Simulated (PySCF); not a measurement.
# NS (Mononitrogen monosulfide): UM06-L/cc-pVTZ

What is the vertical doublet–quartet gap of NS (Mononitrogen monosulfide) at UM06-L/cc-pVTZ? 

The results are computed with PySCF 2.14.0.

4 further runs of the same task are left out: 4 set aside as unsound or not needed.

**What was measured.**

NIST CCCBDB quotes, for the gas: dipole moment 1.81 D.

The results are compared with them further down.

## (1) The structure to begin with

NS: 2 atoms, total charge 0, spin state doublet. As SMILES, `[N]=S`. The coordinates come from a PBE0-D4/def2-TZVP relaxation.

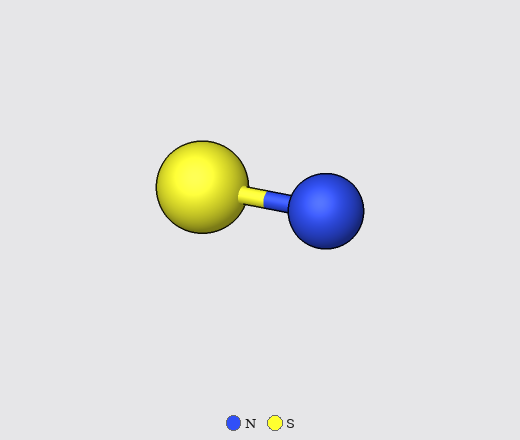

Viewed from a chosen angle; nitrogen blue, sulfur yellow.

## (2) The energy at UM06-L/cc-pVTZ

Input file run.py:

```python
from pyscf import gto, dft

molecule = gto.M(
    atom='''
N      0.000000     0.000000    -0.021203
S      0.000000     0.000000     2.786212
''',
    spin=1,
    unit='bohr',
    charge=0,
    verbose=3,
    max_memory=1860,
    basis='cc-pvtz',
)

ks = dft.UKS(molecule)
ks.xc = 'm06-l'
ks.conv_tol = 1e-10
ks.grids.level = 5
ks.kernel()
if not ks.converged:
    ks = ks.newton().run(ks.mo_coeff, ks.mo_occ)

e_final = ks.e_tot
print('E = %.10f Eh' % e_final)
```

Run with:

```
$ OMP_NUM_THREADS=1 python run.py
```

Standard output:

```text
WARN: HOMO -0.164359224853581 >= LUMO -0.164359224853579

converged SCF energy = -452.884942170578  <S^2> = 0.75430386  2S+1 = 2.0042992
E = -452.8849421706 Eh
```

Run time: 20 s. Hardware: 1 thread of Arm Neoverse V1, shared host; peak memory 0.35 GiB.

## (3) The quartet, same level

Input file job.py:

```python
from pyscf import gto, dft

system = gto.M(
    atom='''
N      0.000000     0.000000    -0.021203
S      0.000000     0.000000     2.786212
''',
    spin=3,
    max_memory=1860,
    basis='cc-pvtz',
    unit='bohr',
    verbose=4,
)

mf = dft.UKS(system, xc='m06-l')
mf.grids.level = 5
mf.conv_tol = 1e-10
mf.kernel()
if not mf.converged:
    mf = mf.newton().run(mf.mo_coeff, mf.mo_occ)

e_final = mf.e_tot
print('E = %.10f Eh' % e_final)
```

Run with:

```
$ OMP_NUM_THREADS=1 python job.py
```

Standard output:

```text
PySCF version 2.14.0

[INPUT] num. atoms = 2
[INPUT] num. electrons = 23
[INPUT] charge = 0
[INPUT] spin (= nelec alpha-beta = 2S) = 3
[INPUT] symmetry False subgroup None
[INPUT] Mole.unit = bohr
[INPUT] Symbol           X                Y                Z      unit          X                Y                Z       unit  Magmom
[INPUT]  1 N      0.000000000000   0.000000000000  -0.011220144403 AA    0.000000000000   0.000000000000  -0.021203000000 Bohr   0.0
[INPUT]  2 S      0.000000000000   0.000000000000   1.474399895192 AA    0.000000000000   0.000000000000   2.786212000000 Bohr   0.0

nuclear repulsion = 39.8943512092085
number of shells = 18
number of NR pGTOs = 101
number of NR cGTOs = 64
basis = cc-pvtz
ecp = {}

******** <class 'pyscf.dft.uks.UKS'> ********
method = UKS
initial guess = minao
damping factor = 0
level_shift factor = 0
DIIS = <class 'pyscf.scf.diis.CDIIS'>
diis_start_cycle = 1
diis_space = 8
diis_damp = 0
SCF conv_tol = 1e-10
SCF conv_tol_grad = None
SCF max_cycles = 50
direct_scf = True
direct_scf_tol = 1e-13
number electrons alpha = 13  beta = 10
XC library pyscf.dft.libxc version 7.0.0
    S. Lehtola, C. Steigemann, M. J.T. Oliveira, and M. A.L. Marques.,  SoftwareX 7, 1–5 (2018)
XC functionals = m06-l
    Y. Zhao and D. G. Truhlar.,  Theor. Chem. Acc. 120, 215 (2008)
radial grids:
    Treutler-Ahlrichs [JCP 102, 346 (1995); DOI:10.1063/1.469408] (M4) radial grids

becke partition: Becke, JCP 88, 2547 (1988); DOI:10.1063/1.454033
pruning grids: <function nwchem_prune>
grids dens level: 5
symmetrized grids: False
atomic radii adjust function: <function treutler_atomic_radii_adjust>
small_rho_cutoff = 0
Set gradient conv threshold to 1e-05
tot grids = 85168
init E= -453.066026179319
[... the frontier-level lines of each cycle are left out ...]


cycle= 1 E= -452.740458905943  delta_E= 0.326  |g|= 0.138  |ddm|= 1.15


cycle= 2 E= -452.715634206104  delta_E= 0.0248  |g|= 0.28  |ddm|= 0.279


cycle= 3 E= -452.756005507322  delta_E= -0.0404  |g|= 0.049  |ddm|= 0.179


cycle= 4 E= -452.75752232248  delta_E= -0.00152  |g|= 0.0244  |ddm|= 0.0529


cycle= 5 E= -452.757823077941  delta_E= -0.000301  |g|= 0.008  |ddm|= 0.02


cycle= 6 E= -452.75786460732  delta_E= -4.15e-05  |g|= 0.00354  |ddm|= 0.00804


cycle= 7 E= -452.757874016563  delta_E= -9.41e-06  |g|= 0.00059  |ddm|= 0.00527


cycle= 8 E= -452.757874743939  delta_E= -7.27e-07  |g|= 0.000269  |ddm|= 0.00175


cycle= 9 E= -452.757874817014  delta_E= -7.31e-08  |g|= 0.000102  |ddm|= 0.000585


cycle= 10 E= -452.757874823632  delta_E= -6.62e-09  |g|= 6.51e-06  |ddm|= 0.000123


cycle= 11 E= -452.757874823666  delta_E= -3.39e-11  |g|= 2.91e-06  |ddm|= 1.21e-05


Extra cycle  E= -452.757874823638  delta_E= 2.79e-11  |g|= 7.82e-06  |ddm|= 6.57e-06
converged SCF energy = -452.757874823638  <S^2> = 3.767095  2S+1 = 4.0085384
E = -452.7578748236 Eh
```

Wall time 16 s (1 thread of Arm Neoverse V1, shared host); peak memory 0.34 GiB.

## (4) Summary of results

At UM06-L/cc-pVTZ:

```
                                        quantity          value
                           doublet: total energy  -452.88494 Eh
                          doublet: dipole moment         1.77 D
     doublet: HOMO energy (highest over α and β)       -4.81 eV
      doublet: LUMO energy (lowest over α and β)       -4.41 eV
                                   doublet: ⟨S²⟩          0.754
                           quartet: total energy  -452.75787 Eh
                          quartet: dipole moment         0.18 D
     quartet: HOMO energy (highest over α and β)       -5.35 eV
                                   quartet: ⟨S²⟩          3.767
vertical energy of the quartet above the doublet       3.458 eV
```

**Reading.** At this shape the quartet lies 3.46 eV (80 kcal/mol) above the doublet. Experiment gives 1.81 D for the dipole moment (NIST CCCBDB), so the computed value is 0.04 D (2.3 %) too low.
